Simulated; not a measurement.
**Geometry relaxation of SiN2H8**

System: SiN2H8, SMILES N.[SiH3]N.
Method: RKS PBE0-D4/def2-TZVP.

Figures and captions count atoms from 1; the log counts them from 0 in places.

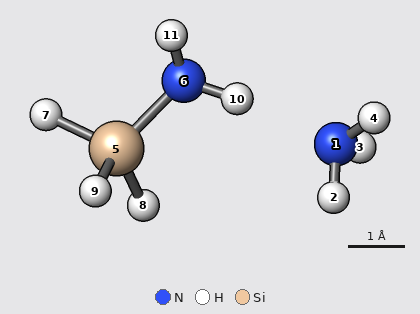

The starting structure (ball-and-stick view, seen at a tilt; atoms are numbered from 1 in the order of the input). Bond lengths as drawn: H–N 1.02 to 1.04 Å, H–Si 1.51 to 1.52 Å and N–Si 1.74 Å.

## Summary

```tsv
quantity	value
outcome	converged
total energy	−10983.3851 eV
mean-field energy	−10983.2719 eV
dispersion energy	−0.1132 eV
SCF solution under orbital rotations	stable
largest force (length of the vector) at the end	0.005 eV/Å
dipole moment	3.35 D
hardware	4 threads of Arm Neoverse V1, 23 GiB of memory available, shared host
wall time	15 s (CPU time 53 s)
peak memory	0.26 GiB
```

## Input
```yaml
crystal:
  periodic: [false, false, false]
  atoms:
    - {symbol: N, position_ang: [-0.061158, 0.093597, -2.163230]}
    - {symbol: H, position_ang: [0.658015, -0.631301, -2.287246]}
    - {symbol: H, position_ang: [-0.942635, -0.333674, -2.479107]}
    - {symbol: H, position_ang: [0.156047, 0.823662, -2.855362]}
    - {symbol: Si, position_ang: [0.170126, -0.462663, 1.813038]}
    - {symbol: N, position_ang: [-0.438205, 0.775531, 0.756577]}
    - {symbol: H, position_ang: [-0.324573, -0.213238, 3.216282]}
    - {symbol: H, position_ang: [-0.362919, -1.786917, 1.325964]}
    - {symbol: H, position_ang: [1.677098, -0.636051, 1.928823]}
    - {symbol: H, position_ang: [-0.297921, 0.624312, -0.264337]}
    - {symbol: H, position_ang: [-0.233676, 1.746642, 1.008698]}
basis:
  gaussian: {orbitals: def2-TZVP}
hamiltonian: {xc: pbe0, dispersion: d4}
relax: {f_tol: 0.005, max_steps: 200}
```

Launch command:
```bash
dft run in.yaml --threads 4 --pin off --events-out ev --progress --plain --max-ram 9574MiB
```

## The program's output
```
Functional definition: PBE0
  name "PBE0"
  cite "Adamo & Barone, J. Chem. Phys. 110, 6158 (1999) doi:10.1063/1.478522"
  cite "Perdew, Burke & Ernzerhof, Phys. Rev. Lett. 77, 3865 (1996) doi:10.1103/PhysRevLett.77.3865"
  parent pbe
  parameter a = 0.25
  parameter kappa = 0.804
  parameter beta = 0.06672455060314922
  exchange = (1 - a)*pbe_x(kappa = kappa, mu = beta*pi^2/3) + a*exact_x
  correlation = pbe_c(beta = beta)
930 factors; their error is unknown
mean field evaluation 1: about -10973.0157 eV, gradient 7.4e1 eV
mean field evaluation 2: about -10960.3976 eV, gradient 1.0e2 eV
mean field evaluation 4: about -10983.1108 eV, gradient 6.0e0 eV
mean field evaluation 8: about -10983.1778 eV, gradient 3.1e-2 eV
mean field evaluation 16: about -10983.2097 eV, gradient 1.0e-5 eV
mean field -10983.20971978 eV, -403.6255125151 hartree, gradient 1.0e-5 eV, S^2 0.000000; 0 other end points of the search recorded, 0 dependent functions left out
the calculation of the forces begins
reference -10983.20975357 eV, -403.6255137568 hartree; 18, 18 occupied and 129, 129 virtual orbitals, 930 factors
relax step   1: F+E_penalty+E_count = -10983.32471770 eV  Δ(F+E_penalty+E_count) = +0.000e0 eV  max|allowed force component| = 9.033e-1 eV/Å  Δτ_max = 0.0000 Å  (26 SCF iters, accepted)
these checks for a lower state are left out or cut short: starts, cluster_reference, orbital_swaps, neighbouring_geometries, increment
930 factors; their error is unknown
mean field -10983.26035173 eV, -403.6273732048 hartree, gradient 1.5e-5 eV, S^2 0.000000; 0 other end points of the search recorded, 0 dependent functions left out
the calculation of the forces begins
reference -10983.26038557 eV, -403.6273744484 hartree; 18, 18 occupied and 129, 129 virtual orbitals, 930 factors
relax step   2: F+E_penalty+E_count = -10983.37376048 eV  Δ(F+E_penalty+E_count) = -4.904e-2 eV  max|allowed force component| = 3.790e-1 eV/Å  Δτ_max = 0.0637 Å  (30 SCF iters, accepted)
these checks for a lower state are left out or cut short: starts, cluster_reference, orbital_swaps, neighbouring_geometries, increment
930 factors; their error is unknown
mean field -10983.26542921 eV, -403.6275597989 hartree, gradient 1.4e-5 eV, S^2 0.000000; 0 other end points of the search recorded, 0 dependent functions left out
the calculation of the forces begins
reference -10983.26546297 eV, -403.6275610394 hartree; 18, 18 occupied and 129, 129 virtual orbitals, 930 factors
relax step   3: F+E_penalty+E_count = -10983.37839355 eV  Δ(F+E_penalty+E_count) = -4.633e-3 eV  max|allowed force component| = 1.679e-1 eV/Å  Δτ_max = 0.0823 Å  (29 SCF iters, accepted)
these checks for a lower state are left out or cut short: starts, cluster_reference, orbital_swaps, neighbouring_geometries, increment
930 factors; their error is unknown
mean field evaluation 32: about -10983.1210 eV, gradient 6.5e0 eV
mean field -10983.26724672 eV, -403.6276265911 hartree, gradient 1.8e-5 eV, S^2 0.000000; 0 other end points of the search recorded, 0 dependent functions left out
the calculation of the forces begins
reference -10983.26728052 eV, -403.6276278332 hartree; 18, 18 occupied and 129, 129 virtual orbitals, 930 factors
relax step   4: F+E_penalty+E_count = -10983.38004859 eV  Δ(F+E_penalty+E_count) = -1.655e-3 eV  max|allowed force component| = 1.842e-1 eV/Å  Δτ_max = 0.0823 Å  (27 SCF iters, accepted)
these checks for a lower state are left out or cut short: starts, cluster_reference, orbital_swaps, neighbouring_geometries, increment
930 factors; their error is unknown
mean field -10983.27176515 eV, -403.6277926404 hartree, gradient 1.4e-5 eV, S^2 0.000000; 0 other end points of the search recorded, 0 dependent functions left out
the calculation of the forces begins
reference -10983.27179893 eV, -403.6277938818 hartree; 18, 18 occupied and 129, 129 virtual orbitals, 930 factors
relax step   5: F+E_penalty+E_count = -10983.38476633 eV  Δ(F+E_penalty+E_count) = -4.718e-3 eV  max|allowed force component| = 6.316e-2 eV/Å  Δτ_max = 0.0420 Å  (29 SCF iters, accepted)
these checks for a lower state are left out or cut short: starts, cluster_reference, orbital_swaps, neighbouring_geometries, increment
930 factors; their error is unknown
mean field -10983.27203462 eV, -403.6278025431 hartree, gradient 1.4e-5 eV, S^2 0.000000; 0 other end points of the search recorded, 0 dependent functions left out
the calculation of the forces begins
reference -10983.27206841 eV, -403.6278037848 hartree; 18, 18 occupied and 129, 129 virtual orbitals, 930 factors
relax step   6: F+E_penalty+E_count = -10983.38496700 eV  Δ(F+E_penalty+E_count) = -2.007e-4 eV  max|allowed force component| = 8.923e-3 eV/Å  Δτ_max = 0.0312 Å  (29 SCF iters, accepted)
these checks for a lower state are left out or cut short: starts, cluster_reference, orbital_swaps, neighbouring_geometries, increment
930 factors; their error is unknown
mean field -10983.27193734 eV, -403.6277989680 hartree, gradient 1.4e-5 eV, S^2 0.000000; 0 other end points of the search recorded, 0 dependent functions left out
the calculation of the forces begins
reference -10983.27197111 eV, -403.6278002090 hartree; 18, 18 occupied and 129, 129 virtual orbitals, 930 factors
relax step   7: F+E_penalty+E_count = -10983.38502588 eV  Δ(F+E_penalty+E_count) = -5.888e-5 eV  max|allowed force component| = 5.601e-3 eV/Å  Δτ_max = 0.0103 Å  (30 SCF iters, accepted)
these checks for a lower state are left out or cut short: starts, cluster_reference, orbital_swaps, neighbouring_geometries, increment
930 factors; their error is unknown
mean field evaluation 64: about -10983.2719 eV, gradient 3.4e-3 eV
mean field -10983.27192133 eV, -403.6277983798 hartree, gradient 1.4e-5 eV, S^2 0.000000; 0 other end points of the search recorded, 0 dependent functions left out
the calculation of the forces begins
reference -10983.27195509 eV, -403.6277996204 hartree; 18, 18 occupied and 129, 129 virtual orbitals, 930 factors
relax step   8: F+E_penalty+E_count = -10983.38505287 eV  Δ(F+E_penalty+E_count) = -2.699e-5 eV  max|allowed force component| = 7.117e-3 eV/Å  Δτ_max = 0.0085 Å  (30 SCF iters, accepted)
these checks for a lower state are left out or cut short: starts, cluster_reference, orbital_swaps, neighbouring_geometries, increment
930 factors; their error is unknown
mean field -10983.27185909 eV, -403.6277960924 hartree, gradient 1.4e-5 eV, S^2 0.000000; 0 other end points of the search recorded, 0 dependent functions left out
the calculation of the forces begins
reference -10983.27189282 eV, -403.6277973319 hartree; 18, 18 occupied and 129, 129 virtual orbitals, 930 factors
relax step   9: F+E_penalty+E_count = -10983.38507645 eV  Δ(F+E_penalty+E_count) = -2.359e-5 eV  max|allowed force component| = 1.012e-2 eV/Å  Δτ_max = 0.0215 Å  (29 SCF iters, accepted)
these checks for a lower state are left out or cut short: starts, cluster_reference, orbital_swaps, neighbouring_geometries, increment
930 factors; their error is unknown
mean field -10983.27187844 eV, -403.6277968037 hartree, gradient 1.4e-5 eV, S^2 0.000000; 0 other end points of the search recorded, 0 dependent functions left out
the calculation of the forces begins
reference -10983.27191217 eV, -403.6277980430 hartree; 18, 18 occupied and 129, 129 virtual orbitals, 930 factors
relax step  10: F+E_penalty+E_count = -10983.38509015 eV  Δ(F+E_penalty+E_count) = -1.370e-5 eV  max|allowed force component| = 9.155e-3 eV/Å  Δτ_max = 0.0084 Å  (31 SCF iters, accepted)
these checks for a lower state are left out or cut short: starts, cluster_reference, orbital_swaps, neighbouring_geometries, increment
930 factors; their error is unknown
mean field -10983.27188948 eV, -403.6277972094 hartree, gradient 9.9e-6 eV, S^2 0.000000; 0 other end points of the search recorded, 0 dependent functions left out
the calculation of the forces begins
reference -10983.27192321 eV, -403.6277984487 hartree; 18, 18 occupied and 129, 129 virtual orbitals, 930 factors
relax step  11: F+E_penalty+E_count = -10983.38509900 eV  Δ(F+E_penalty+E_count) = -8.846e-6 eV  max|allowed force component| = 4.383e-3 eV/Å  Δτ_max = 0.0020 Å  (22 SCF iters, accepted)
930 factors; their error is unknown
mean field evaluation 96: about -10983.2392 eV, gradient 2.8e-2 eV
```

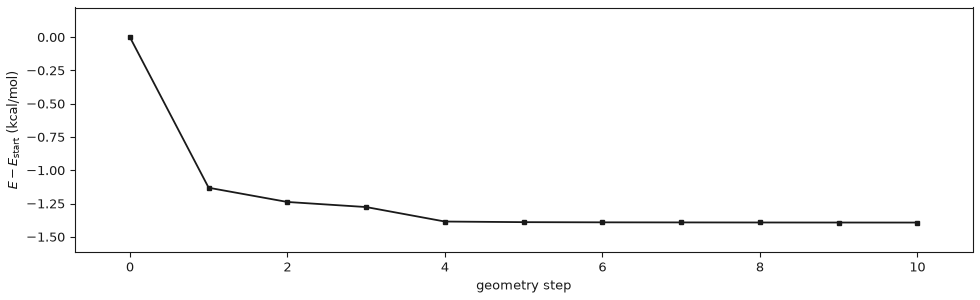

Progress of the relaxation, step by step (the first geometry is step 0 here and step 1 in the log).

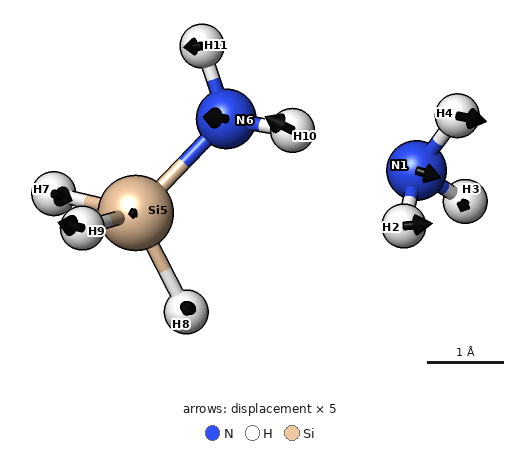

The starting structure with the displacements as black arrows, magnified 5 times (ball-and-stick view, seen at a tilt). The two geometries are laid on each other by the best rigid fit. The largest move after the best rigid fit is that of H10, 0.097 Å. Largest moves by element: H 0.097 Å, N 0.093 Å, Si 0.023 Å. Among the contacts that change: Si5–N6 1.738 → 1.711 Å, Si5–H9 1.521 → 1.498 Å, N6–H10 1.042 → 1.018 Å, Si5–H7 1.509 → 1.488 Å. Among the angles that change: Si5–N6–H11 117.1° → 119.5°, Si5–N6–H10 116.4° → 118.7°. Over 10 geometry steps the energy falls by 1.39 kcal/mol. The largest force component goes from 0.9 to 0.0044 eV/Å. (Atoms are counted from 1 in the order of the input.)

```
mean field -10983.27188948 eV, -403.6277972094 hartree, gradient 1.2e-5 eV, S^2 0.000000; 1 other end points of the search recorded, 0 dependent functions left out
the calculation of the forces begins
reference -10983.27192321 eV, -403.6277984487 hartree; 18, 18 occupied and 129, 129 virtual orbitals, 930 factors
Total energy: -10983.38513272 eV, -403.6319588217 hartree
Atom 0 at    -0.068141     0.073209    -2.232981 Å, force    -0.002988     0.000312    -0.003430 eV/Å
Atom 1 at     0.653216    -0.624316    -2.370552 Å, force    -0.000240    -0.000023     0.000216 eV/Å
Atom 2 at    -0.953785    -0.362468    -2.460888 Å, force     0.004383     0.001999     0.001040 eV/Å
Atom 3 at     0.090361     0.806271    -2.913457 Å, force    -0.000999    -0.002398     0.002035 eV/Å
Atom 4 at     0.169087    -0.465964     1.835694 Å, force    -0.000028    -0.001805     0.000522 eV/Å
Atom 5 at    -0.350769     0.782392     0.787469 Å, force     0.001421    -0.002363     0.000555 eV/Å
Atom 6 at    -0.396945    -0.233600     3.192603 Å, force     0.000644     0.000444    -0.002184 eV/Å
Atom 7 at    -0.331079    -1.760598     1.297723 Å, force    -0.000439     0.001616    -0.000459 eV/Å
Atom 8 at     1.647844    -0.621557     2.014212 Å, force    -0.001185     0.001408    -0.000149 eV/Å
Atom 9 at    -0.223302     0.663186    -0.215819 Å, force    -0.000693    -0.000512     0.001472 eV/Å
Atom 10 at    -0.236289     1.743345     1.066096 Å, force     0.000123     0.001323     0.000381 eV/Å
Dipole moment:     0.069122     0.109962    -0.686102 e Å
```

## Trajectory as extended XYZ (Å, eV, eV/Å), 11 frames, from step=1 to step=11
```
11
Properties=species:S:1:pos:R:3:forces:R:3 step=1 energy=-10983.32472
N    -0.0612    0.0936   -2.1632    0.0102  -0.3091  -0.9033
H     0.6580   -0.6313   -2.2872   -0.3888   0.4191   0.1143
H    -0.9426   -0.3337   -2.4791    0.4941   0.2561   0.2317
H     0.1560    0.8237   -2.8554   -0.1156  -0.3998   0.4549
Si    0.1701   -0.4627    1.8130   -0.1361   0.0605  -0.0671
N    -0.4382    0.7755    0.7566    0.4979   0.0428  -0.0970
H    -0.3246   -0.2132    3.2163    0.1044  -0.0279  -0.3399
H    -0.3629   -1.7869    1.3260    0.1125   0.3112   0.0913
H     1.6771   -0.6361    1.9288   -0.3700   0.1126  -0.0852
H    -0.2979    0.6243   -0.2643   -0.0751   0.1418   0.7660
H    -0.2337    1.7466    1.0087   -0.1337  -0.6073  -0.1657
11
Properties=species:S:1:pos:R:3:forces:R:3 step=2 energy=-10983.37376
N    -0.0684    0.0768   -2.2100    0.0414  -0.1189  -0.3790
H     0.6609   -0.6224   -2.3404   -0.1222   0.1346   0.0673
H    -0.9349   -0.3581   -2.5223    0.1360   0.0951   0.1226
H     0.1310    0.8205   -2.8770   -0.0358  -0.1154   0.1716
Si    0.1611   -0.4675    1.8349   -0.0553   0.1320  -0.1269
N    -0.4197    0.7755    0.7882    0.2562  -0.0800  -0.1110
H    -0.3339   -0.2113    3.2195    0.0202  -0.0213  -0.0813
H    -0.3671   -1.7722    1.3370    0.0308   0.0757   0.0424
H     1.6538   -0.6154    1.9344   -0.0973   0.0012  -0.0016
H    -0.2563    0.6406   -0.2189   -0.1151   0.0560   0.3487
H    -0.2264    1.7334    1.0545   -0.0589  -0.1590  -0.0528
11
Properties=species:S:1:pos:R:3:forces:R:3 step=3 energy=-10983.37839
N    -0.0247    0.0773   -2.2281   -0.1679  -0.1380  -0.1044
H     0.6630   -0.6480   -2.4006   -0.0235   0.0167   0.0607
H    -0.9341   -0.3233   -2.4477    0.1579   0.0609   0.0338
H     0.1462    0.8033   -2.9132   -0.0049   0.0537   0.0141
Si    0.1623   -0.4662    1.8347   -0.0560   0.0873  -0.0605
N    -0.4270    0.7749    0.8055    0.0316  -0.1267  -0.0034
H    -0.3289   -0.2165    3.2132   -0.0067  -0.0020   0.0679
H    -0.3650   -1.7639    1.3423   -0.0169  -0.0526  -0.0206
H     1.6470   -0.6078    1.9246    0.0525  -0.0158   0.0102
H    -0.3030    0.6421   -0.1969    0.0533   0.0311  -0.0001
H    -0.2358    1.7282    1.0663   -0.0193   0.0854   0.0022
11
Properties=species:S:1:pos:R:3:forces:R:3 step=4 energy=-10983.38005
N    -0.0567    0.0786   -2.2438   -0.0063   0.0313   0.0521
H     0.6674   -0.6208   -2.3557   -0.0283   0.0213  -0.0229
H    -0.9409   -0.3520   -2.4851    0.0287  -0.0008  -0.0296
H     0.1212    0.8166   -2.9144   -0.0060  -0.0494   0.0031
Si    0.1712   -0.4763    1.8418    0.0286   0.1842  -0.0875
N    -0.3459    0.7728    0.7913   -0.0734   0.0517  -0.0529
H    -0.3286   -0.1981    3.2156   -0.0256  -0.0084  -0.0100
H    -0.3745   -1.7702    1.3492   -0.0144  -0.0007   0.0022
H     1.6511   -0.6587    1.9585    0.0252  -0.0283   0.0159
H    -0.2497    0.6641   -0.2165    0.0322  -0.0718   0.0410
H    -0.3145    1.7440    1.0592    0.0393  -0.1290   0.0886
11
Properties=species:S:1:pos:R:3:forces:R:3 step=5 energy=-10983.38477
N    -0.0590    0.0808   -2.2383   -0.0047   0.0011   0.0021
H     0.6646   -0.6177   -2.3583   -0.0037   0.0020  -0.0037
H    -0.9404   -0.3545   -2.4827    0.0075   0.0010  -0.0008
H     0.1143    0.8121   -2.9172   -0.0003  -0.0054   0.0051
Si    0.1702   -0.4689    1.8377   -0.0071  -0.0117  -0.0089
N    -0.3713    0.7692    0.7891    0.0010   0.0632  -0.0041
H    -0.3452   -0.2027    3.2078   -0.0021   0.0030   0.0032
H    -0.3666   -1.7655    1.3420    0.0064  -0.0110   0.0024
H     1.6520   -0.6431    1.9650    0.0023   0.0022   0.0009
H    -0.2427    0.6579   -0.2150   -0.0007  -0.0130   0.0061
H    -0.2756    1.7323    1.0700    0.0014  -0.0315  -0.0023
11
Properties=species:S:1:pos:R:3:forces:R:3 step=6 energy=-10983.38497
N    -0.0680    0.0720   -2.2374    0.0029   0.0030   0.0005
H     0.6572   -0.6230   -2.3673   -0.0028   0.0011   0.0023
H    -0.9462   -0.3581   -2.5012   -0.0005  -0.0005   0.0014
H     0.1114    0.8185   -2.8978   -0.0015  -0.0018   0.0006
Si    0.1698   -0.4662    1.8402   -0.0021  -0.0006  -0.0019
N    -0.3659    0.7757    0.7916   -0.0002  -0.0042   0.0089
H    -0.3649   -0.2158    3.2065    0.0001   0.0000  -0.0017
H    -0.3491   -1.7639    1.3274    0.0019   0.0064   0.0008
H     1.6514   -0.6279    1.9871   -0.0014  -0.0002   0.0004
H    -0.2499    0.6502   -0.2121    0.0044   0.0039  -0.0064
H    -0.2457    1.7382    1.0632   -0.0009  -0.0071  -0.0048
11
Properties=species:S:1:pos:R:3:forces:R:3 step=7 energy=-10983.38503
N    -0.0677    0.0746   -2.2345    0.0001  -0.0005  -0.0017
H     0.6570   -0.6214   -2.3620   -0.0006   0.0002   0.0000
H    -0.9470   -0.3578   -2.4909    0.0001   0.0002   0.0014
H     0.1086    0.8159   -2.9016   -0.0004  -0.0004   0.0001
Si    0.1697   -0.4667    1.8381   -0.0010   0.0023   0.0008
N    -0.3643    0.7750    0.7890    0.0005  -0.0031  -0.0056
H    -0.3681   -0.2166    3.2032   -0.0003  -0.0008  -0.0001
H    -0.3478   -1.7639    1.3237    0.0003  -0.0009  -0.0006
H     1.6509   -0.6282    1.9883    0.0005  -0.0005   0.0004
H    -0.2447    0.6518   -0.2149    0.0008   0.0005   0.0029
H    -0.2464    1.7373    1.0617   -0.0001   0.0029   0.0024
11
Properties=species:S:1:pos:R:3:forces:R:3 step=8 energy=-10983.38505
N    -0.0676    0.0749   -2.2341    0.0002  -0.0001  -0.0009
H     0.6559   -0.6219   -2.3634    0.0003  -0.0004  -0.0008
H    -0.9488   -0.3582   -2.4826    0.0002   0.0005   0.0010
H     0.1045    0.8135   -2.9052   -0.0004  -0.0007  -0.0001
Si    0.1695   -0.4665    1.8374    0.0017  -0.0040   0.0027
N    -0.3612    0.7761    0.7879    0.0014   0.0026  -0.0071
H    -0.3746   -0.2198    3.2007    0.0000   0.0004  -0.0015
H    -0.3441   -1.7635    1.3185   -0.0005  -0.0012  -0.0009
H     1.6503   -0.6273    1.9939   -0.0010   0.0014   0.0005
H    -0.2378    0.6546   -0.2157   -0.0018  -0.0006   0.0052
H    -0.2460    1.7381    1.0627   -0.0001   0.0021   0.0019
11
Properties=species:S:1:pos:R:3:forces:R:3 step=9 energy=-10983.38508
N    -0.0664    0.0752   -2.2332   -0.0068  -0.0004  -0.0058
H     0.6537   -0.6239   -2.3690   -0.0005   0.0001  -0.0007
H    -0.9528   -0.3589   -2.4615    0.0092   0.0044   0.0002
H     0.0946    0.8075   -2.9141   -0.0023  -0.0056   0.0048
Si    0.1692   -0.4668    1.8356    0.0034  -0.0018   0.0101
N    -0.3541    0.7792    0.7867    0.0011   0.0086  -0.0085
H    -0.3904   -0.2283    3.1943    0.0008  -0.0024  -0.0046
H    -0.3356   -1.7624    1.3041    0.0035   0.0009   0.0010
H     1.6489   -0.6225    2.0085   -0.0067  -0.0021  -0.0026
H    -0.2256    0.6605   -0.2167   -0.0011   0.0013   0.0080
H    -0.2412    1.7404    1.0654   -0.0007  -0.0032  -0.0020
11
Properties=species:S:1:pos:R:3:forces:R:3 step=10 energy=-10983.38509
N    -0.0681    0.0737   -2.2331   -0.0052   0.0005  -0.0057
H     0.6527   -0.6244   -2.3705   -0.0010   0.0001  -0.0006
H    -0.9543   -0.3615   -2.4602    0.0092   0.0045   0.0017
H     0.0907    0.8064   -2.9140   -0.0021  -0.0054   0.0040
Si    0.1691   -0.4661    1.8360    0.0022  -0.0046  -0.0005
N    -0.3506    0.7816    0.7870    0.0019   0.0025  -0.0006
H    -0.3975   -0.2326    3.1926    0.0032  -0.0007  -0.0045
H    -0.3307   -1.7611    1.2985   -0.0007   0.0023   0.0012
H     1.6481   -0.6217    2.0139   -0.0045   0.0021   0.0023
H    -0.2213    0.6629   -0.2162   -0.0028  -0.0005   0.0031
H    -0.2377    1.7427    1.0661   -0.0001  -0.0007  -0.0005
11
Properties=species:S:1:pos:R:3:forces:R:3 step=11 energy=-10983.38510
N    -0.0681    0.0732   -2.2330   -0.0030   0.0003  -0.0034
H     0.6532   -0.6243   -2.3706   -0.0002   0.0000   0.0002
H    -0.9538   -0.3625   -2.4609    0.0044   0.0020   0.0010
H     0.0904    0.8063   -2.9135   -0.0010  -0.0024   0.0020
Si    0.1691   -0.4660    1.8357    0.0000  -0.0018   0.0005
N    -0.3508    0.7824    0.7875    0.0014  -0.0024   0.0006
H    -0.3969   -0.2336    3.1926    0.0006   0.0004  -0.0022
H    -0.3311   -1.7606    1.2977   -0.0004   0.0016  -0.0005
H     1.6478   -0.6216    2.0142   -0.0012   0.0014  -0.0001
H    -0.2233    0.6632   -0.2158   -0.0007  -0.0005   0.0015
H    -0.2363    1.7433    1.0661    0.0001   0.0013   0.0004
```
